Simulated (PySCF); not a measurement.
# BF₃: electronic excitations at several levels of theory

How much do the electronic excitations of BF₃ (`FB(F)F`) depend on the level of theory, and what does each level cost?

Computed with PySCF 2.14.0, with density-fitted response routines of our own, on a single molecule in the gas phase. Atoms count from 0, in the outputs and in this text.

**Measured values to compare with.**

From NIST CCCBDB Release 22 (SRD 101), experimental dipoles, for the gas: dipole moment 0 D.

NIST CCCBDB Release 22 (SRD 101), experimental polarizabilities reports, for the gas: polarisability 2.42 Å³.

The runs below are set against these values where they give the same quantity.

### 1 The molecule as given

4 atoms, charge 0, multiplicity 1; geometry from: GFN2-xTB.

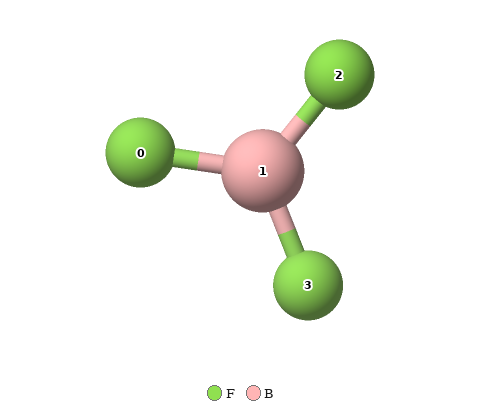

The starting geometry (fluorine green, boron pink), atoms numbered.

### 2 Optimising the geometry at PBE0-D3(BJ)/def2-SVP

The job: settings as JSON, then the geometry in Å.

```
{"job": {"xc": "PBE0", "basis": "def2-SVP", "d3": "d3bj", "grid": 1, "kind": "geom"}, "charge": 0, "multiplicity": 1}
F      1.174810    -0.563350     0.044910
B      0.005120     0.002330    -0.011410
F     -1.069630    -0.728680    -0.051560
F     -0.089830     1.299240    -0.027640
```

On the command line:

```console
$ OMP_NUM_THREADS=1 python probes_run.py task.json out
```

This one command runs all jobs of the session in turn.

Standard output:

```text
step   0  E = -323.99425635  max force = 0.011154
step   1  E = -323.99457075  max force = 0.001331
step   2  E = -323.99455376  max force = 0.002544
step   3  E = -323.99457325  max force = 0.000646
step   4  E = -323.99457875  max force = 0.000373
optimisation converged
```

Run time: 4.1 s. Hardware: 1 thread, shared host.

Relaxation path:

| step | energy from step 0 (eV) | largest force component (eV/Å) |
| --- | --- | --- |
| 0 | 0.0000 | 0.5736 |
| 1 | -0.0086 | 0.0684 |
| 2 | -0.0081 | 0.1308 |
| 3 | -0.0086 | 0.0332 |
| 4 | -0.0088 | 0.0192 |

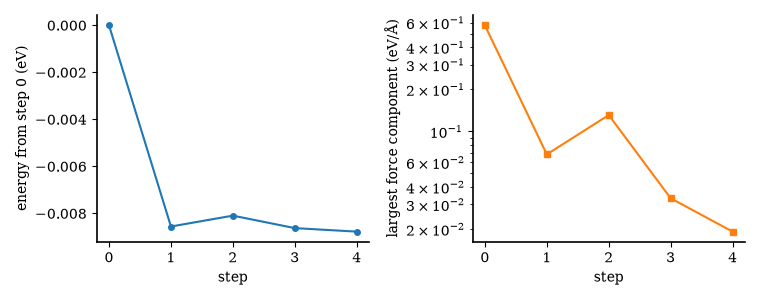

Energy and largest force along the relaxation.

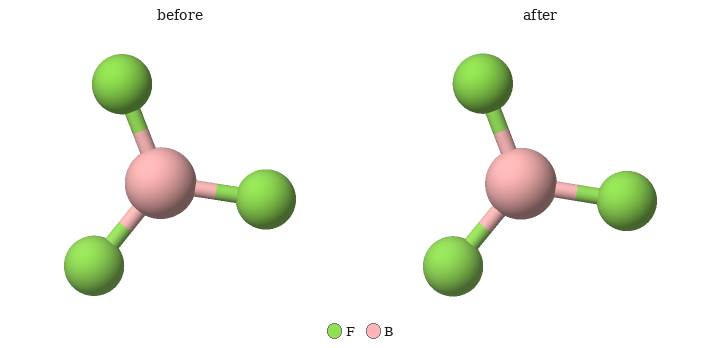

The geometry before (left) and after (right).

Close pairs (by a distance rule), those that changed most:

| bond | before (Å) | after (Å) | change (Å) |
| --- | --- | --- | --- |
| B1–F2 | 1.300 | 1.311 | +0.011 |
| B1–F3 | 1.300 | 1.311 | +0.010 |
| F0–B1 | 1.301 | 1.311 | +0.010 |

The final coordinates are the input of the step that follows.

```
                         at the end point                  value
  point group (found at 0.08 Å tolerance)                    D3h
rotational constants (GHz, main isotopes)  10.331, 10.310, 5.160
                        dipole moment (D)                   0.00
```

### 3 TDDFT and polarisability: PBE0/def2-SVPD

The job: settings as JSON, then the geometry in Å.

```
{"job": {"kind": "uv", "xc": "PBE0", "basis": "def2-SVPD", "ip": true}, "charge": 0, "multiplicity": 1}
F      1.189143    -0.556894     0.045911
B      0.004928     0.002081    -0.010952
F     -1.072249    -0.744059    -0.054304
F     -0.101352     1.308411    -0.026355
```

Level: TDDFT PBE0/def2-SVPD, vertical, gas phase, core orbitals frozen in the response.

Standard output:

```text
coarse grid: 4344 points
cycle   1  E = -323.9013809804  dE =  4.430e-01  |g| = 6.499e-01  |ddm| = 2.599e+00
cycle   2  E = -323.8498885878  dE =  5.149e-02  |g| = 8.851e-01  |ddm| = 1.110e+00
cycle   3  E = -323.9721247046  dE = -1.222e-01  |g| = 2.081e-02  |ddm| = 5.947e-01
cycle   4  E = -323.9721923981  dE = -6.769e-05  |g| = 4.806e-03  |ddm| = 3.434e-02
cycle   5  E = -323.9721968499  dE = -4.452e-06  |g| = 3.287e-04  |ddm| = 7.080e-03
final grid: 46024 points
cycle   6  E = -324.0118074334  dE = -4.520e-05  |g| = 1.051e-03  |ddm| = 3.212e-02
cycle   7  E = -324.0118075660  dE = -1.326e-07  |g| = 6.057e-04  |ddm| = 2.469e-03
cycle   8  E = -324.0118076045  dE = -3.847e-08  |g| = 3.435e-04  |ddm| = 6.669e-04
cycle   9  E = -324.0118076223  dE = -1.781e-08  |g| = 5.958e-05  |ddm| = 2.656e-04
cycle  10  E = -324.0118076228  dE = -5.657e-10  |g| = 1.543e-05  |ddm| = 7.004e-05
converged SCF energy = -324.0118076228

Static polarisability (au): isotropic 15.695, principal 13.224 16.925 16.935

Singlet excitations
state   eV       nm        f      main configurations
  1  10.7360    115.5   0.00000   H->L+1 0.99
  2  10.9030    113.7   0.00000   H->L 0.99
  3  11.7580    105.4   0.00000   H-1->L 0.98
  4  11.7595    105.4   0.00000   H-2->L 0.98
  5  11.8568    104.6   0.00002   H-3->L+1 0.99
  6  11.8599    104.5   0.00002   H-4->L+1 0.99
  7  12.0546    102.9   0.03140   H-3->L 0.88, H-1->L+1 0.10
  8  12.0574    102.8   0.03106   H-4->L 0.88, H-2->L+1 0.10
  9  12.6055     98.4   0.18490   H-1->L+1 0.80, H-3->L 0.11
 10  12.6076     98.3   0.18540   H-2->L+1 0.80, H-4->L 0.11

Triplet excitations (Tamm-Dancoff, eV): 10.4738 10.7189 11.0062 11.0080
Vertical ionisation energy (delta-SCF) = 15.4287 eV
```

Run time: 20 s. Hardware: 1 thread, shared host.

The orbitals next to the gap, with their largest atomic shares:

| orbital | eV | atoms |
| --- | --- | --- |
| HOMO−3 | -13.55 | F2 46 %, F0 26 %, F3 19 % |
| HOMO−2 | -13.29 | F2 54 %, F0 38 %, B1 7 % |
| HOMO−1 | -13.29 | F3 61 %, F0 24 %, F2 8 % |
| HOMO | -12.40 | F3 34 %, F0 33 %, F2 33 % |
| LUMO | 0.01 | B1 76 %, F2 8 %, F0 8 % |
| LUMO+1 | 0.65 | B1 44 %, F2 19 %, F0 19 % |
| LUMO+2 | 2.76 | F0 45 %, F2 28 %, F3 20 % |

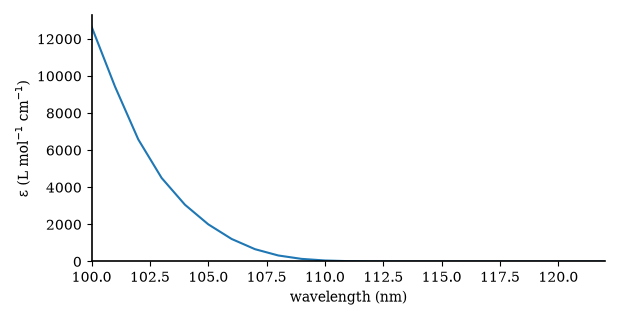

Absorption spectrum: each of the 10 states is a Gaussian band of 0.4 eV half-width at 1/e. Beyond the last state computed it falls off for lack of states.

Ground-state properties from the same run:

```csv
property,computed,measured
dipole moment (D),0.00,0.00
polarisability (Å³),2.33,2.42
HOMO–LUMO gap (eV),12.41,–
−ε(HOMO) (eV),12.40,–
```

Measured: gas; NIST CCCBDB Release 22 (SRD 101), experimental dipoles; gas; NIST CCCBDB Release 22 (SRD 101), experimental polarizabilities.

### 4 TDDFT and polarisability: BHandHLYP/def2-SVPD

The job: settings as JSON, then the geometry in Å.

```
{"job": {"kind": "uv", "xc": "BHandHLYP", "basis": "def2-SVPD", "ip": true}, "charge": 0, "multiplicity": 1}
F      1.189143    -0.556894     0.045911
B      0.004928     0.002081    -0.010952
F     -1.072249    -0.744059    -0.054304
F     -0.101352     1.308411    -0.026355
```

Method: TDDFT BHandHLYP/def2-SVPD, vertical, gas phase, core orbitals frozen in the response.

Standard output:

```text
coarse grid: 4344 points
cycle   1  E = -324.1089102555  dE =  4.435e-01  |g| = 6.746e-01  |ddm| = 2.508e+00
cycle   2  E = -324.1158066765  dE = -6.896e-03  |g| = 6.855e-01  |ddm| = 1.035e+00
cycle   3  E = -324.1878640136  dE = -7.206e-02  |g| = 3.382e-02  |ddm| = 4.696e-01
cycle   4  E = -324.1880550160  dE = -1.910e-04  |g| = 6.206e-03  |ddm| = 5.095e-02
cycle   5  E = -324.1880646328  dE = -9.617e-06  |g| = 3.440e-04  |ddm| = 9.451e-03
final grid: 46024 points
cycle   6  E = -324.2124315618  dE = -2.111e-05  |g| = 1.206e-03  |ddm| = 2.707e-02
cycle   7  E = -324.2124317925  dE = -2.307e-07  |g| = 2.885e-04  |ddm| = 2.017e-03
cycle   8  E = -324.2124318013  dE = -8.810e-09  |g| = 1.875e-04  |ddm| = 6.096e-04
cycle   9  E = -324.2124318066  dE = -5.273e-09  |g| = 5.054e-05  |ddm| = 1.573e-04
cycle  10  E = -324.2124318070  dE = -3.893e-10  |g| = 4.056e-06  |ddm| = 3.610e-05
converged SCF energy = -324.2124318070

Static polarisability (au): isotropic 14.746, principal 12.511 15.859 15.869

Singlet excitations
state   eV       nm        f      main configurations
  1  11.6894    106.1   0.00000   H->L+1 0.97
  2  11.9193    104.0   0.00000   H->L 0.94
  3  12.6840     97.7   0.00000   H-1->L 0.92
  4  12.6852     97.7   0.00000   H-2->L 0.92
  5  12.7772     97.0   0.00001   H-3->L+1 0.96
  6  12.7801     97.0   0.00001   H-4->L+1 0.96
  7  13.0296     95.2   0.02358   H-3->L 0.75, H-1->L+1 0.17
  8  13.0320     95.1   0.02319   H-4->L 0.74, H-2->L+1 0.17
  9  13.5131     91.8   0.21392   H-1->L+1 0.71, H-3->L 0.19
 10  13.5157     91.7   0.21460   H-2->L+1 0.71, H-4->L 0.19

Triplet excitations (Tamm-Dancoff, eV): 11.4447 11.6817 11.8495 11.8515
Vertical ionisation energy (delta-SCF) = 16.1702 eV
```

It took 18 s on 1 thread, shared host.

Key values: HOMO -14.61 eV, LUMO 0.38 eV; lowest singlet 11.69 eV.

### 5 TDDFT and polarisability: CAM-B3LYP/def2-SVPD

The job: settings as JSON, then the geometry in Å.

```
{"job": {"kind": "uv", "xc": "CAM-B3LYP", "basis": "def2-SVPD", "ip": true}, "charge": 0, "multiplicity": 1}
F      1.189143    -0.556894     0.045911
B      0.004928     0.002081    -0.010952
F     -1.072249    -0.744059    -0.054304
F     -0.101352     1.308411    -0.026355
```

Method: TDDFT CAM-B3LYP/def2-SVPD, vertical, gas phase, core orbitals frozen in the response.

Standard output:

```text
coarse grid: 4344 points
cycle   1  E = -324.1291875023  dE =  4.600e-01  |g| = 7.039e-01  |ddm| = 2.451e+00
cycle   2  E = -324.1153420351  dE =  1.385e-02  |g| = 8.246e-01  |ddm| = 1.168e+00
cycle   3  E = -324.2173340730  dE = -1.020e-01  |g| = 3.624e-02  |ddm| = 5.382e-01
cycle   4  E = -324.2175628815  dE = -2.288e-04  |g| = 7.108e-03  |ddm| = 5.590e-02
cycle   5  E = -324.2175775376  dE = -1.466e-05  |g| = 5.154e-04  |ddm| = 1.097e-02
cycle   6  E = -324.2175776690  dE = -1.314e-07  |g| = 1.387e-04  |ddm| = 1.429e-03
final grid: 46024 points
cycle   7  E = -324.2544911980  dE = -4.050e-05  |g| = 1.494e-03  |ddm| = 3.183e-02
cycle   8  E = -324.2544914789  dE = -2.809e-07  |g| = 8.335e-04  |ddm| = 2.434e-03
cycle   9  E = -324.2544915612  dE = -8.232e-08  |g| = 4.194e-04  |ddm| = 9.398e-04
cycle  10  E = -324.2544915871  dE = -2.582e-08  |g| = 6.029e-05  |ddm| = 2.834e-04
cycle  11  E = -324.2544915876  dE = -5.665e-10  |g| = 1.724e-05  |ddm| = 6.553e-05
converged SCF energy = -324.2544915876

Static polarisability (au): isotropic 15.810, principal 13.328 17.046 17.056

Singlet excitations
state   eV       nm        f      main configurations
  1  10.7896    114.9   0.00000   H->L+1 0.98
  2  10.8809    113.9   0.00000   H->L 0.95
  3  11.7448    105.6   0.00000   H-1->L 0.94
  4  11.7462    105.6   0.00000   H-2->L 0.94
  5  11.9358    103.9   0.00006   H-3->L+1 0.98
  6  11.9388    103.8   0.00006   H-4->L+1 0.98
  7  12.0485    102.9   0.03688   H-3->L 0.84, H-1->L+1 0.09
  8  12.0512    102.9   0.03656   H-4->L 0.84, H-2->L+1 0.09
  9  12.6701     97.9   0.19846   H-1->L+1 0.80, H-3->L 0.10
 10  12.6722     97.8   0.19902   H-2->L+1 0.79, H-4->L 0.11

Triplet excitations (Tamm-Dancoff, eV): 10.5376 10.6769 11.0973 11.0993
Vertical ionisation energy (delta-SCF) = 15.7387 eV
```

It took 16 s on 1 thread, shared host.

In short: HOMO -13.98 eV, LUMO 0.51 eV; lowest singlet 10.79 eV.

### 6 TDDFT and polarisability: wB97X-D/def2-SVPD

The job: settings as JSON, then the geometry in Å.

```
{"job": {"kind": "uv", "xc": "wB97X-D", "basis": "def2-SVPD", "ip": true}, "charge": 0, "multiplicity": 1}
F      1.189143    -0.556894     0.045911
B      0.004928     0.002081    -0.010952
F     -1.072249    -0.744059    -0.054304
F     -0.101352     1.308411    -0.026355
```

Method: TDDFT wB97X-D/def2-SVPD, vertical, gas phase, core orbitals frozen in the response.

Standard output:

```text
coarse grid: 4344 points
cycle   1  E = -324.1099033980  dE =  4.527e-01  |g| = 7.081e-01  |ddm| = 2.469e+00
cycle   2  E = -324.1220311181  dE = -1.213e-02  |g| = 7.274e-01  |ddm| = 1.135e+00
cycle   3  E = -324.2009369250  dE = -7.891e-02  |g| = 4.006e-02  |ddm| = 4.756e-01
cycle   4  E = -324.2012247568  dE = -2.878e-04  |g| = 7.866e-03  |ddm| = 4.621e-02
cycle   5  E = -324.2012458067  dE = -2.105e-05  |g| = 6.271e-04  |ddm| = 1.610e-02
cycle   6  E = -324.2012460574  dE = -2.507e-07  |g| = 1.873e-04  |ddm| = 1.862e-03
final grid: 46024 points
cycle   7  E = -324.2386138642  dE = -7.227e-05  |g| = 5.157e-03  |ddm| = 1.142e-01
cycle   8  E = -324.2386152978  dE = -1.434e-06  |g| = 5.201e-03  |ddm| = 1.824e-02
cycle   9  E = -324.2386190987  dE = -3.801e-06  |g| = 3.231e-04  |ddm| = 2.807e-03
cycle  10  E = -324.2386191209  dE = -2.221e-08  |g| = 1.330e-04  |ddm| = 1.402e-03
cycle  11  E = -324.2386191240  dE = -3.110e-09  |g| = 3.760e-05  |ddm| = 2.715e-04
cycle  12  E = -324.2386191242  dE = -2.162e-10  |g| = 8.546e-06  |ddm| = 2.640e-05
converged SCF energy = -324.2386191242

Static polarisability (au): isotropic 15.668, principal 13.233 16.880 16.891

Singlet excitations
state   eV       nm        f      main configurations
  1  10.9948    112.8   0.00000   H->L+1 0.99
  2  11.2258    110.4   0.00000   H->L 0.95
  3  12.0692    102.7   0.00000   H-1->L 0.92
  4  12.0704    102.7   0.00000   H-2->L 0.92
  5  12.1162    102.3   0.00001   H-3->L+1 0.97
  6  12.1188    102.3   0.00001   H-4->L+1 0.97
  7  12.3527    100.4   0.02708   H-3->L 0.79, H-1->L+1 0.13
  8  12.3555    100.3   0.02668   H-4->L 0.79, H-2->L+1 0.13
  9  12.8707     96.3   0.21347   H-1->L+1 0.78, H-3->L 0.14
 10  12.8730     96.3   0.21412   H-2->L+1 0.77, H-4->L 0.15

Triplet excitations (Tamm-Dancoff, eV): 10.7660 11.0556 11.3474 11.3493
Vertical ionisation energy (delta-SCF) = 15.6088 eV
```

Wall time 15 s (1 thread, shared host).

Key values: HOMO -14.40 eV, LUMO 1.60 eV; lowest singlet 10.99 eV.

### 7 Ultraviolet spectrum: LC-wPBE/def2-SVPD

The job: settings as JSON, then the geometry in Å.

```
{"job": {"kind": "uv", "xc": "LC-wPBE", "basis": "def2-SVPD", "ip": true}, "charge": 0, "multiplicity": 1}
F      1.189143    -0.556894     0.045911
B      0.004928     0.002081    -0.010952
F     -1.072249    -0.744059    -0.054304
F     -0.101352     1.308411    -0.026355
```

With the program's defaults for keys left out, this is: TDDFT LC-wPBE/def2-SVPD, vertical, gas phase, core orbitals frozen in the response.

Standard output:

```text
coarse grid: 4344 points
cycle   1  E = -324.0002597846  dE =  4.690e-01  |g| = 7.116e-01  |ddm| = 2.380e+00
cycle   2  E = -324.0293909101  dE = -2.913e-02  |g| = 6.758e-01  |ddm| = 1.151e+00
cycle   3  E = -324.0963487058  dE = -6.696e-02  |g| = 4.760e-02  |ddm| = 4.521e-01
cycle   4  E = -324.0967885064  dE = -4.398e-04  |g| = 1.019e-02  |ddm| = 5.446e-02
cycle   5  E = -324.0968311171  dE = -4.261e-05  |g| = 1.042e-03  |ddm| = 1.882e-02
cycle   6  E = -324.0968318410  dE = -7.239e-07  |g| = 1.436e-04  |ddm| = 3.181e-03
final grid: 46024 points
cycle   7  E = -324.1512116834  dE = -4.543e-05  |g| = 9.448e-03  |ddm| = 3.017e-02
cycle   8  E = -324.1512110188  dE =  6.646e-07  |g| = 9.286e-03  |ddm| = 9.723e-03
cycle   9  E = -324.1512246388  dE = -1.362e-05  |g| = 1.948e-04  |ddm| = 4.881e-03
cycle  10  E = -324.1512239743  dE =  6.645e-07  |g| = 6.582e-05  |ddm| = 4.334e-04
cycle  11  E = -324.1512239752  dE = -8.509e-10  |g| = 1.806e-05  |ddm| = 1.000e-04
converged SCF energy = -324.1512239752

Static polarisability (au): isotropic 15.848, principal 13.346 17.093 17.104

Singlet excitations
state   eV       nm        f      main configurations
  1  10.8915    113.8   0.00000   H->L+1 0.97
  2  11.2423    110.3   0.00000   H->L 0.90
  3  12.0546    102.9   0.00000   H-3->L+1 0.94
  4  12.0576    102.8   0.00000   H-4->L+1 0.94
  5  12.1206    102.3   0.00000   H-1->L 0.85
  6  12.1217    102.3   0.00000   H-2->L 0.85
  7  12.3616    100.3   0.01569   H-3->L 0.67, H-1->L+1 0.18
  8  12.3639    100.3   0.01532   H-4->L 0.67, H-2->L+1 0.19
  9  12.8492     96.5   0.25123   H-1->L+1 0.69, H-3->L 0.20
 10  12.8518     96.5   0.25192   H-2->L+1 0.68, H-4->L 0.20

Triplet excitations (Tamm-Dancoff, eV): 10.6311 11.0071 11.2142 11.2161
Vertical ionisation energy (delta-SCF) = 15.8813 eV
```

It took 26 s on 1 thread, shared host.

In short: HOMO -15.23 eV, LUMO 1.56 eV; lowest singlet 10.89 eV.

### 8 TDDFT and polarisability: PBE0/6-31G*

The job: settings as JSON, then the geometry in Å.

```
{"job": {"kind": "uv", "xc": "PBE0", "basis": "6-31G*"}, "charge": 0, "multiplicity": 1}
F      1.189143    -0.556894     0.045911
B      0.004928     0.002081    -0.010952
F     -1.072249    -0.744059    -0.054304
F     -0.101352     1.308411    -0.026355
```

With the program's defaults for keys left out, this is: TDDFT PBE0/6-31G*, vertical, gas phase, core orbitals frozen in the response.

Standard output:

```text
coarse grid: 4344 points
cycle   1  E = -324.1310675476  dE =  4.637e-01  |g| = 7.495e-01  |ddm| = 2.072e+00
cycle   2  E = -324.0713395587  dE =  5.973e-02  |g| = 9.869e-01  |ddm| = 8.555e-01
cycle   3  E = -324.2212068174  dE = -1.499e-01  |g| = 8.282e-03  |ddm| = 4.832e-01
cycle   4  E = -324.2212209777  dE = -1.416e-05  |g| = 1.500e-03  |ddm| = 6.877e-03
cycle   5  E = -324.2212213405  dE = -3.629e-07  |g| = 4.350e-04  |ddm| = 1.052e-03
final grid: 46024 points
cycle   6  E = -324.2320814723  dE = -2.655e-05  |g| = 1.517e-03  |ddm| = 1.533e-02
cycle   7  E = -324.2320813936  dE =  7.874e-08  |g| = 1.794e-03  |ddm| = 1.752e-03
cycle   8  E = -324.2320819011  dE = -5.075e-07  |g| = 1.612e-04  |ddm| = 9.464e-04
cycle   9  E = -324.2320819046  dE = -3.530e-09  |g| = 7.081e-05  |ddm| = 1.389e-04
cycle  10  E = -324.2320819054  dE = -7.542e-10  |g| = 2.718e-05  |ddm| = 4.752e-05
converged SCF energy = -324.2320819054

Static polarisability (au): isotropic 11.170, principal 8.610 12.444 12.457

Singlet excitations
state   eV       nm        f      main configurations
  1  10.7223    115.6   0.00000   H->L 1.00
  2  11.8334    104.8   0.00000   H-3->L 1.00
  3  11.8363    104.7   0.00000   H-4->L 1.00
  4  12.5741     98.6   0.05723   H-1->L 0.79, H-2->L 0.09
  5  12.5750     98.6   0.05716   H-2->L 0.79, H-1->L 0.09
  6  12.5910     98.5   0.00007   H->L+1 0.99
  7  13.4058     92.5   0.00000   H-1->L+1 0.91, H-2->L+1 0.08
  8  13.4067     92.5   0.00000   H-2->L+1 0.91, H-1->L+1 0.08
  9  14.0408     88.3   0.17524   H-3->L+1 0.91
 10  14.0468     88.3   0.17586   H-4->L+1 0.91

Triplet excitations (Tamm-Dancoff, eV): 10.4618 10.9918 10.9938 11.5608
```

Wall time 2 s (1 thread, shared host).

In short: HOMO -11.67 eV, LUMO 1.38 eV; lowest singlet 10.72 eV.

### 9 Excited states and response: PBE0/def2-SVP

The job: settings as JSON, then the geometry in Å.

```
{"job": {"kind": "uv", "xc": "PBE0", "basis": "def2-SVP"}, "charge": 0, "multiplicity": 1}
F      1.189143    -0.556894     0.045911
B      0.004928     0.002081    -0.010952
F     -1.072249    -0.744059    -0.054304
F     -0.101352     1.308411    -0.026355
```

With the program's defaults for keys left out, this is: TDDFT PBE0/def2-SVP, vertical, gas phase, core orbitals frozen in the response.

Standard output:

```text
coarse grid: 4344 points
cycle   1  E = -323.8665303604  dE =  4.447e-01  |g| = 7.276e-01  |ddm| = 2.281e+00
cycle   2  E = -323.8084612281  dE =  5.807e-02  |g| = 9.643e-01  |ddm| = 1.013e+00
cycle   3  E = -323.9539889061  dE = -1.455e-01  |g| = 1.253e-02  |ddm| = 5.711e-01
cycle   4  E = -323.9540112675  dE = -2.236e-05  |g| = 3.378e-03  |ddm| = 1.099e-02
cycle   5  E = -323.9540131742  dE = -1.907e-06  |g| = 4.185e-04  |ddm| = 3.238e-03
final grid: 46024 points
cycle   6  E = -323.9936535387  dE = -4.354e-05  |g| = 1.057e-03  |ddm| = 1.329e-02
cycle   7  E = -323.9936536790  dE = -1.403e-07  |g| = 5.672e-04  |ddm| = 1.163e-03
cycle   8  E = -323.9936537140  dE = -3.497e-08  |g| = 3.300e-04  |ddm| = 5.157e-04
cycle   9  E = -323.9936537305  dE = -1.653e-08  |g| = 6.017e-05  |ddm| = 2.014e-04
cycle  10  E = -323.9936537311  dE = -5.930e-10  |g| = 6.030e-06  |ddm| = 4.525e-05
converged SCF energy = -323.9936537311

Static polarisability (au): isotropic 10.715, principal 7.996 12.067 12.081

Singlet excitations
state   eV       nm        f      main configurations
  1  10.6787    116.1   0.00000   H->L 1.00
  2  11.7437    105.6   0.00000   H->L+1 0.99
  3  11.8049    105.0   0.00000   H-3->L 1.00
  4  11.8078    105.0   0.00000   H-4->L 1.00
  5  12.4726     99.4   0.02104   H-1->L 0.70, H-3->L+1 0.15
  6  12.4734     99.4   0.02101   H-2->L 0.70, H-4->L+1 0.15
  7  12.5865     98.5   0.00003   H-1->L+1 0.98
  8  12.5877     98.5   0.00003   H-2->L+1 0.98
  9  13.1947     94.0   0.20858   H-3->L+1 0.78, H-1->L 0.18
 10  13.1997     93.9   0.20888   H-4->L+1 0.78, H-2->L 0.18

Triplet excitations (Tamm-Dancoff, eV): 10.4165 10.9529 10.9549 11.4433
```

It took 2.1 s on 1 thread, shared host.

Key values: HOMO -11.99 eV, LUMO 0.98 eV; lowest singlet 10.68 eV.

(Part 1 of 2 ends here.)
